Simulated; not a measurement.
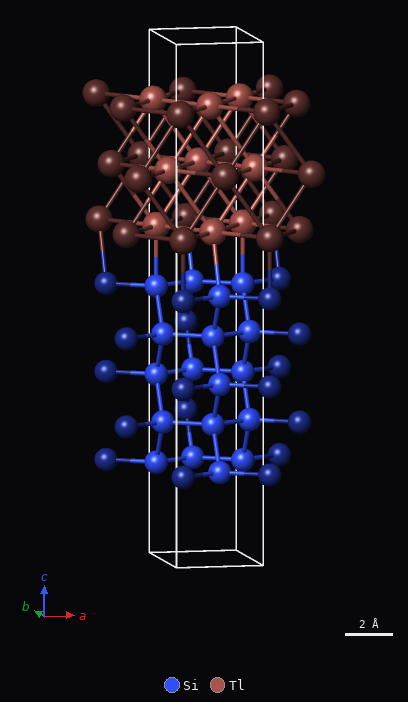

*The structure as given in the input (ball-and-stick view of the cell of the calculation, with the vacuum cut short, seen slightly off an axis; neighbours outside the cell are drawn fainter).*

# Tl3Si5: geometry relaxation (part 1 of 3)

- system: Tl3Si5 (interface cell, 16 atoms in the cell)
- method: DFT PBEsol, scalar-relativistic, plane waves, PAW, no spin polarisation

The structure derives from an entry of the Crystallography Open Database. It belongs to a series of runs on one base structure; here: film shifted by (0.5, 0.5) in the plane.

**Input**
```yaml
crystal:
  lattice:
    - [3.8417168266, 0.0, 0.0]
    - [0.0, 5.433008039, 0.0]
    - [0.0, 0.0, 30.831352575]
  atoms:
    - { symbol: Si, position: [0.5, 0.0, 0.2432588704] }
    - { symbol: Si, position: [0.0, 0.75, 0.2432588704] }
    - { symbol: Si, position: [0.0, 0.5, 0.3055609834] }
    - { symbol: Si, position: [0.5, 0.25, 0.3055609834] }
    - { symbol: Si, position: [0.5, 0.0, 0.3678630965] }
    - { symbol: Si, position: [0.0, 0.75, 0.3678630965] }
    - { symbol: Si, position: [0.0, 0.5, 0.4301652095] }
    - { symbol: Si, position: [0.5, 0.25, 0.4301652095] }
    - { symbol: Si, position: [0.5, 0.0, 0.4924673226] }
    - { symbol: Si, position: [0.0, 0.75, 0.4924673226] }
    - { symbol: Tl, position: [0.5, 0.25, 0.5780944449] }
    - { symbol: Tl, position: [0.0, 0.75, 0.5780944449] }
    - { symbol: Tl, position: [0.9825953577, 0.25, 0.6674177873] }
    - { symbol: Tl, position: [0.4825953577, 0.75, 0.6674177873] }
    - { symbol: Tl, position: [0.4651907155, 0.25, 0.7567411296] }
    - { symbol: Tl, position: [0.9651907155, 0.75, 0.7567411296] }
basis:
  ecutwfc: 420
kpoints:
  mp_grid: { grid: [9, 7, 1] }
hamiltonian:
  xc: pbesol
scf:
  occupations: { method: gaussian, width: 0.1 }
output:
  forces: true
  eigenvalues: true
  populations: true
  write_density: true
  write_potential: true
  elf: true
  volumetric_format: npy
relax:
  adjacent_minimum: "off"
  f_tol: 0.03
  max_steps: 70
efield:
  axis: 3
  dipole_correction: true
  ramp_width: 0.04
```

Command:
```bash
dft run input.yaml --threads 4 --pin off --max-ram 10240MiB --backend cpu --events-out ev --progress --plain --runs-dir out
```

**What the program printed**
```
Engine: dft, aarch64-unknown-linux-gnu
Pseudopotentials: kind: paw
Pseudopotential: Si, paw, valence charge 4, recommended cutoff 420 eV (normal), Si.paw
Pseudopotential: Tl, paw, valence charge 13, recommended cutoff 420 eV (normal), Tl.paw
Functional definition: PBEsol
  exchange = pbesol_x
  correlation = pbesol_c
Crystal: 16 atoms, lattice volume = 643.514 Å³
Basis set: ecut = 420 eV, 12565 PW (Γ), exchange–correlation on 54×80×432 points (8 copies of the dense FFT grid, shifted against one another)
Bands: 75, of which v1, the nominal top of the filled ones, is band 59 counted from 1 (58 counted from 0)
Symmetry: 1 space group operations
Space group: P1 (ITA 1), of the structure as read, at distance tolerance 8.6e-5 Å
k-points: 32 of 63 (time reversal used)
Non-local potential: Si, projectors of the file, l = 0: 2, l = 1: 2, l = 2: 2
Non-local potential: Tl, projectors of the file, l = 0: 2, l = 1: 2, l = 2: 2, l = 3: 1
PAW form: soft (Blöchl's): semilocal exchange-correlation on the pseudo side does not see the compensation charge
PAW frozen core: Si, regenerated for the run's functional, and the local potential with it (the file was generated under x = pbe(κ = 0.804, μ = 0.2195149727645171), c = pbe(β = 0.06672455060314922))
PAW frozen core: Tl, regenerated for the run's functional, and the local potential with it (the file was generated under x = pbe(κ = 0.804, μ = 0.2195149727645171), c = pbe(β = 0.06672455060314922))
PAW one-centre angular grid: Si, 110 points (default); XC on 64 Gauss nodes
PAW one-centre angular grid: Tl, 590 points (default); XC on 64 Gauss nodes
Initial density: superposition of atomic densities (neutral atoms: chi_scale 0, normalization atom), corrected by the library's trained network
Initial wavefunctions: pseudopotential atomic-orbital guess
Functional: x = pbesol(κ = 0.804, μ = 0.12345679012345678), c = pbesol(β = 0.046)
SCF iter   1: F=—  HF=-73984.915657 eV  |F-HF|=—  |Δ(HF+E_count)|=         —  Δρ=6.87e-3  dr2=1.92e1  ethr=1.77e-3  p=0.187 e·Å  D=5.25e-2 V/Å  ΔV_dip=-1.62 eV  dr2_dipole=1.96e1  V_vac-E_F(+/−)=3.50/5.12 eV  ⟨swp⟩=8.7  Hψ=12084  notcnv=0  defer=8
efield: sawtooth ramp at fractional position 0.9800 (placed from the atoms, in the widest stretch of the axis that holds none; the zero of the levels goes with the place), width 0.0400; the density the first Hamiltonian is built on has a dipole p = 0.187 e·Å; the dipole correction subtracts the counter field D = 5.25e-2 V/Å, which shifts the + side's vacuum level by -1.62 eV against the − side's; the planar-averaged density in the ramp window peaks in size at 2.9e-5 e/Å³
preconditioner: auto → LDOS  [metal: Δε(μ)=0.011 eV  Ē_g=10.407 eV  σ=0.100 eV  W_gap=0.06  n_scr=100 (ndim 8)  ℏωp=15.9 eV  f_vac=0.365  D(μ)=9.52/eV (n_scr^D=40)  β→1.0]
SCF iter   2: F=—  HF=-73984.691730 eV  |F-HF|=—  |Δ(HF+E_count)|=   2.24e-1  Δρ=2.01e-3  dr2=5.88e-2  ethr=1.77e-3  p=0.141 e·Å  D=3.96e-2 V/Å  ΔV_dip=-1.22 eV  dr2_dipole=9.64e-4  V_vac-E_F(+/−)=3.69/4.91 eV  ⟨swp⟩=1.0  Hψ=2784  notcnv=0  defer=44
SCF iter   3: F=—  HF=-73984.686222 eV  |F-HF|=—  |Δ(HF+E_count)|=   5.51e-3  Δρ=9.98e-4  dr2=1.45e-2  ethr=4.98e-5  p=0.145 e·Å  D=4.08e-2 V/Å  ΔV_dip=-1.26 eV  dr2_dipole=2.08e-3  V_vac-E_F(+/−)=3.67/4.92 eV  ⟨swp⟩=2.0  Hψ=4008  notcnv=0  defer=164
SCF iter   4: F=—  HF=-73984.683280 eV  |F-HF|=—  |Δ(HF+E_count)|=   2.94e-3  Δρ=3.13e-4  dr2=2.30e-3  ethr=1.23e-5  p=0.146 e·Å  D=4.09e-2 V/Å  ΔV_dip=-1.26 eV  dr2_dipole=6.36e-4  V_vac-E_F(+/−)=3.65/4.92 eV  ⟨swp⟩=2.0  Hψ=4119  notcnv=0  defer=144
SCF iter   5: F=—  HF=-73984.683034 eV  |F-HF|=—  |Δ(HF+E_count)|=   2.47e-4  Δρ=1.37e-4  dr2=6.72e-4  ethr=1.95e-6  p=0.146 e·Å  D=4.11e-2 V/Å  ΔV_dip=-1.27 eV  dr2_dipole=1.69e-4  V_vac-E_F(+/−)=3.64/4.91 eV  ⟨swp⟩=2.0  Hψ=4124  notcnv=0  defer=118
SCF iter   6: F=—  HF=-73984.682972 eV  |F-HF|=—  |Δ(HF+E_count)|=   6.16e-5  Δρ=5.70e-5  dr2=1.49e-4  ethr=5.70e-7  p=0.147 e·Å  D=4.12e-2 V/Å  ΔV_dip=-1.27 eV  dr2_dipole=1.03e-5  V_vac-E_F(+/−)=3.64/4.91 eV  ⟨swp⟩=2.7  Hψ=3762  notcnv=0  defer=110
SCF iter   7: F=-73984.682938 eV  HF=-73984.682962 eV  |F-HF|=2.45e-5  |Δ(HF+E_count)|=   9.75e-6  Δρ=2.49e-5  dr2=2.17e-5  ethr=1.91e-8  p=0.147 e·Å  D=4.13e-2 V/Å  ΔV_dip=-1.27 eV  dr2_dipole=4.99e-6  V_vac-E_F(+/−)=3.63/4.91 eV  ⟨swp⟩=23.4  Hψ=26748  notcnv=0
SCF 1 converged in 7 iterations: F = -73984.682938 eV  dr2 = 2.17e-5
  greatest PAW one-centre occupation: 0.963 electrons in one spin orbital (limit 2), on the Tl atom at site 14 (counted from 0), in its partial waves of l = 2
relax step   1: F+E_penalty+E_count = -73984.68293767 eV  Δ(F+E_penalty+E_count) = +0.000e0 eV  max|allowed force component| = 6.081e-1 eV/Å  Δτ_max = 0.0000 Å  (7 SCF iters, dr2 threshold 2.25e-5 eV, accepted)
Initial density: handed on by an earlier stage of this run
Initial wavefunctions: those handed on with the density
iter 1 solved again at ethr=9.52e-5 eV; its pass at ethr=3.10e-3 eV (dr2=1.12e-1 eV) is discarded
SCF iter   1: F=—  HF=-73984.861840 eV  |F-HF|=—  |Δ(HF+E_count)|=         —  Δρ=3.26e-3  dr2=1.16e-1  ethr=9.52e-5  p=0.147 e·Å  D=4.13e-2 V/Å  ΔV_dip=-1.27 eV  dr2_dipole=8.22e-3  V_vac-E_F(+/−)=3.60/4.88 eV  ⟨swp⟩=1.3  Hψ=8557  notcnv=0  defer=146
efield: sawtooth ramp at fractional position 0.9800 (handed on by an earlier solve), width 0.0400; the density the first Hamiltonian is built on has a dipole p = 0.147 e·Å; the dipole correction subtracts the counter field D = 4.13e-2 V/Å, which shifts the + side's vacuum level by -1.27 eV against the − side's; the planar-averaged density in the ramp window peaks in size at 1.5e-6 e/Å³
preconditioner: auto → LDOS  [metal: Δε(μ)=0.017 eV  Ē_g=10.400 eV  σ=0.100 eV  W_gap=0.10  n_scr=100 (ndim 8)  ℏωp=15.9 eV  f_vac=0.372  D(μ)=9.22/eV (n_scr^D=36)  β→1.0]
SCF iter   2: F=—  HF=-73984.847344 eV  |F-HF|=—  |Δ(HF+E_count)|=   1.45e-2  Δρ=1.35e-3  dr2=2.87e-2  ethr=9.52e-5  p=0.144 e·Å  D=4.04e-2 V/Å  ΔV_dip=-1.25 eV  dr2_dipole=7.43e-3  V_vac-E_F(+/−)=3.60/4.85 eV  ⟨swp⟩=2.1  Hψ=3103  notcnv=0  defer=146
SCF iter   3: F=—  HF=-73984.842505 eV  |F-HF|=—  |Δ(HF+E_count)|=   4.84e-3  Δρ=3.33e-4  dr2=5.32e-3  ethr=2.43e-5  p=0.146 e·Å  D=4.11e-2 V/Å  ΔV_dip=-1.27 eV  dr2_dipole=2.49e-3  V_vac-E_F(+/−)=3.60/4.87 eV  ⟨swp⟩=2.3  Hψ=3654  notcnv=0  defer=146
SCF iter   4: F=—  HF=-73984.841953 eV  |F-HF|=—  |Δ(HF+E_count)|=   5.52e-4  Δρ=1.14e-4  dr2=9.31e-4  ethr=4.51e-6  p=0.146 e·Å  D=4.11e-2 V/Å  ΔV_dip=-1.27 eV  dr2_dipole=1.85e-4  V_vac-E_F(+/−)=3.59/4.86 eV  ⟨swp⟩=2.0  Hψ=2916  notcnv=0  defer=186
SCF iter   5: F=—  HF=-73984.841926 eV  |F-HF|=—  |Δ(HF+E_count)|=   2.76e-5  Δρ=6.25e-5  dr2=1.35e-4  ethr=7.89e-7  p=0.146 e·Å  D=4.11e-2 V/Å  ΔV_dip=-1.27 eV  dr2_dipole=9.43e-7  V_vac-E_F(+/−)=3.59/4.85 eV  ⟨swp⟩=2.1  Hψ=3138  notcnv=0  defer=186
SCF iter   6: F=—  HF=-73984.841912 eV  |F-HF|=—  |Δ(HF+E_count)|=   1.37e-5  Δρ=2.30e-5  dr2=4.06e-5  ethr=1.14e-7  p=0.146 e·Å  D=4.11e-2 V/Å  ΔV_dip=-1.27 eV  dr2_dipole=4.25e-6  V_vac-E_F(+/−)=3.58/4.85 eV  ⟨swp⟩=2.2  Hψ=4007  notcnv=0  defer=186
SCF iter   7: F=-73984.841900 eV  HF=-73984.841909 eV  |F-HF|=9.32e-6  |Δ(HF+E_count)|=   2.52e-6  Δρ=1.22e-5  dr2=7.42e-6  ethr=1.96e-8  p=0.146 e·Å  D=4.11e-2 V/Å  ΔV_dip=-1.27 eV  dr2_dipole=2.80e-6  V_vac-E_F(+/−)=3.58/4.85 eV  ⟨swp⟩=21.8  Hψ=25156  notcnv=0
SCF 2 converged in 7 iterations: F = -73984.841900 eV  dr2 = 7.42e-6
[... from here on the iterations of each SCF are left out, up to the last one ...]
  Residual-converged pass: ⟨swp⟩=1.1  Hψ=2530  notcnv=0  max |occ|·‖R‖ = 7.0e-9 eV (tolerance 1.0e-8 eV)  dr2=7.42e-6  dr2_onsite=6.01e-8  max |Δocc| = 4.4e-10
relax step   2: F+E_penalty+E_count = -73984.84190001 eV  Δ(F+E_penalty+E_count) = -1.590e-1 eV  max|allowed force component| = 2.604e-1 eV/Å  Δτ_max = 0.1196 Å  (7 SCF iters, dr2 threshold 2.31e-5 eV, accepted)
efield: sawtooth ramp at fractional position 0.9800 (handed on by an earlier solve), width 0.0400; the density the first Hamiltonian is built on has a dipole p = 0.146 e·Å; the dipole correction subtracts the counter field D = 4.11e-2 V/Å, which shifts the + side's vacuum level by -1.27 eV against the − side's; the planar-averaged density in the ramp window peaks in size at 1.2e-6 e/Å³
preconditioner: auto → LDOS  [metal: Δε(μ)=0.033 eV  Ē_g=10.440 eV  σ=0.100 eV  W_gap=0.19  n_scr=100 (ndim 8)  ℏωp=15.9 eV  f_vac=0.380  D(μ)=7.33/eV (n_scr^D=32)  β→1.0]
SCF 3 converged in 8 iterations: F = -73984.903708 eV  dr2 = 3.06e-7
relax step   3: F+E_penalty+E_count = -73984.90370847 eV  Δ(F+E_penalty+E_count) = -6.181e-2 eV  max|allowed force component| = 2.611e-1 eV/Å  Δτ_max = 0.1905 Å  (8 SCF iters, dr2 threshold 4.24e-6 eV, accepted)
efield: sawtooth ramp at fractional position 0.9800 (handed on by an earlier solve), width 0.0400; the density the first Hamiltonian is built on has a dipole p = 0.147 e·Å; the dipole correction subtracts the counter field D = 4.13e-2 V/Å, which shifts the + side's vacuum level by -1.27 eV against the − side's; the planar-averaged density in the ramp window peaks in size at 7.1e-7 e/Å³
preconditioner: auto → LDOS  [metal: Δε(μ)=0.029 eV  Ē_g=10.431 eV  σ=0.100 eV  W_gap=0.16  n_scr=100 (ndim 8)  ℏωp=15.9 eV  f_vac=0.382  D(μ)=6.48/eV (n_scr^D=26)  β→1.0]
SCF 4 converged in 6 iterations: F = -73984.940089 eV  dr2 = 2.93e-6
relax step   4: F+E_penalty+E_count = -73984.94008941 eV  Δ(F+E_penalty+E_count) = -3.638e-2 eV  max|allowed force component| = 2.600e-1 eV/Å  Δτ_max = 0.1814 Å  (6 SCF iters, dr2 threshold 1.25e-5 eV, accepted)
efield: sawtooth ramp at fractional position 0.9800 (handed on by an earlier solve), width 0.0400; the density the first Hamiltonian is built on has a dipole p = 0.148 e·Å; the dipole correction subtracts the counter field D = 4.15e-2 V/Å, which shifts the + side's vacuum level by -1.28 eV against the − side's; the planar-averaged density in the ramp window peaks in size at 9.2e-7 e/Å³
preconditioner: auto → LDOS  [metal: Δε(μ)=0.076 eV  Ē_g=10.438 eV  σ=0.100 eV  W_gap=0.39  n_scr=100 (ndim 8)  ℏωp=15.9 eV  f_vac=0.381  D(μ)=4.24/eV (n_scr^D=10)  β→1.0]
SCF 5 converged in 5 iterations: F = -73985.057520 eV  dr2 = 3.34e-5
relax step   5: F+E_penalty+E_count = -73985.05752006 eV  Δ(F+E_penalty+E_count) = -1.174e-1 eV  max|allowed force component| = 6.794e-1 eV/Å  Δτ_max = 0.1907 Å  (5 SCF iters, dr2 threshold 6.70e-5 eV, accepted)
efield: sawtooth ramp at fractional position 0.9800 (handed on by an earlier solve), width 0.0400; the density the first Hamiltonian is built on has a dipole p = 0.159 e·Å; the dipole correction subtracts the counter field D = 4.47e-2 V/Å, which shifts the + side's vacuum level by -1.38 eV against the − side's; the planar-averaged density in the ramp window peaks in size at 6.2e-7 e/Å³
preconditioner: auto → LDOS  [metal: Δε(μ)=0.053 eV  Ē_g=10.441 eV  σ=0.100 eV  W_gap=0.29  n_scr=100 (ndim 8)  ℏωp=15.9 eV  f_vac=0.382  D(μ)=4.51/eV (n_scr^D=10)  β→1.0]
SCF 6 converged in 5 iterations: F = -73985.207974 eV  dr2 = 2.85e-6
relax step   6: F+E_penalty+E_count = -73985.20797412 eV  Δ(F+E_penalty+E_count) = -1.505e-1 eV  max|allowed force component| = 3.619e-1 eV/Å  Δτ_max = 0.1954 Å  (5 SCF iters, dr2 threshold 1.00e-4 eV, accepted)
efield: sawtooth ramp at fractional position 0.9800 (handed on by an earlier solve), width 0.0400; the density the first Hamiltonian is built on has a dipole p = 0.168 e·Å; the dipole correction subtracts the counter field D = 4.73e-2 V/Å, which shifts the + side's vacuum level by -1.46 eV against the − side's; the planar-averaged density in the ramp window peaks in size at 8.5e-7 e/Å³
preconditioner: auto → LDOS  [metal: Δε(μ)=0.007 eV  Ē_g=10.434 eV  σ=0.100 eV  W_gap=0.04  n_scr=100 (ndim 8)  ℏωp=15.9 eV  f_vac=0.379  D(μ)=4.76/eV (n_scr^D=10)  β→1.0]
SCF 7 converged in 5 iterations: F = -73985.244831 eV  dr2 = 1.22e-5
relax step   7: F+E_penalty+E_count = -73985.24483059 eV  Δ(F+E_penalty+E_count) = -3.686e-2 eV  max|allowed force component| = 2.882e-1 eV/Å  Δτ_max = 0.1936 Å  (5 SCF iters, dr2 threshold 3.72e-5 eV, accepted)
efield: sawtooth ramp at fractional position 0.9800 (handed on by an earlier solve), width 0.0400; the density the first Hamiltonian is built on has a dipole p = 0.172 e·Å; the dipole correction subtracts the counter field D = 4.85e-2 V/Å, which shifts the + side's vacuum level by -1.49 eV against the − side's; the planar-averaged density in the ramp window peaks in size at 8.5e-7 e/Å³
preconditioner: auto → LDOS  [metal: Δε(μ)=0.029 eV  Ē_g=10.451 eV  σ=0.100 eV  W_gap=0.16  n_scr=100 (ndim 8)  ℏωp=15.9 eV  f_vac=0.383  D(μ)=4.19/eV (n_scr^D=10)  β→1.0]
SCF 8 converged in 6 iterations: F = -73985.196054 eV  dr2 = 5.65e-6
relax step   8: F+E_penalty+E_count = -73985.19605401 eV  Δ(F+E_penalty+E_count) = +4.878e-2 eV  max|allowed force component| = 3.063e-1 eV/Å  Δτ_max = 0.2000 Å  (6 SCF iters, dr2 threshold 2.36e-5 eV, rejected (line search))
efield: sawtooth ramp at fractional position 0.9800 (handed on by an earlier solve), width 0.0400; the density the first Hamiltonian is built on has a dipole p = 0.177 e·Å; the dipole correction subtracts the counter field D = 4.96e-2 V/Å, which shifts the + side's vacuum level by -1.53 eV against the − side's; the planar-averaged density in the ramp window peaks in size at 7.7e-7 e/Å³
preconditioner: auto → LDOS  [metal: Δε(μ)=0.021 eV  Ē_g=10.448 eV  σ=0.100 eV  W_gap=0.12  n_scr=100 (ndim 8)  ℏωp=15.9 eV  f_vac=0.381  D(μ)=4.54/eV (n_scr^D=10)  β→1.0]
SCF 9 converged in 8 iterations: F = -73985.260748 eV  dr2 = 1.74e-8
relax step   9: F+E_penalty+E_count = -73985.26074815 eV  Δ(F+E_penalty+E_count) = -1.592e-2 eV  max|allowed force component| = 5.567e-2 eV/Å  Δτ_max = 0.0659 Å  (8 SCF iters, accepted)
efield: sawtooth ramp at fractional position 0.9800 (handed on by an earlier solve), width 0.0400; the density the first Hamiltonian is built on has a dipole p = 0.172 e·Å; the dipole correction subtracts the counter field D = 4.84e-2 V/Å, which shifts the + side's vacuum level by -1.49 eV against the − side's; the planar-averaged density in the ramp window peaks in size at 8.1e-7 e/Å³
preconditioner: auto → LDOS  [metal: Δε(μ)=0.021 eV  Ē_g=10.450 eV  σ=0.100 eV  W_gap=0.12  n_scr=100 (ndim 8)  ℏωp=15.9 eV  f_vac=0.381  D(μ)=4.45/eV (n_scr^D=10)  β→1.0]
SCF 10 converged in 7 iterations: F = -73985.263282 eV  dr2 = 3.78e-8
relax step  10: F+E_penalty+E_count = -73985.26328180 eV  Δ(F+E_penalty+E_count) = -2.534e-3 eV  max|allowed force component| = 1.676e-2 eV/Å  Δτ_max = 0.0627 Å  (7 SCF iters, accepted)
efield: sawtooth ramp at fractional position 0.9800 (handed on by an earlier solve), width 0.0400; the density the first Hamiltonian is built on has a dipole p = 0.173 e·Å; the dipole correction subtracts the counter field D = 4.86e-2 V/Å, which shifts the + side's vacuum level by -1.50 eV against the − side's; the planar-averaged density in the ramp window peaks in size at 8.6e-7 e/Å³
preconditioner: auto → LDOS  [metal: Δε(μ)=0.001 eV  Ē_g=10.454 eV  σ=0.100 eV  W_gap=0.00  n_scr=100 (ndim 8)  ℏωp=15.9 eV  f_vac=0.382  D(μ)=4.40/eV (n_scr^D=10)  β→1.0]
SCF 11 converged in 8 iterations: F = -73985.264557 eV  dr2 = 1.45e-8
relax step  11: F+E_penalty+E_count = -73985.26455732 eV  Δ(F+E_penalty+E_count) = -1.276e-3 eV  max|allowed force component| = 3.924e-2 eV/Å  Δτ_max = 0.1042 Å  (8 SCF iters, accepted)
```

Time and hardware: the PBEsol relaxation behind this (16 atoms in its input) took 10 min on 4 threads of Arm Neoverse V2, with a peak memory of 2.1 GiB. The host was shared, so the time is rough. The program was a development build.
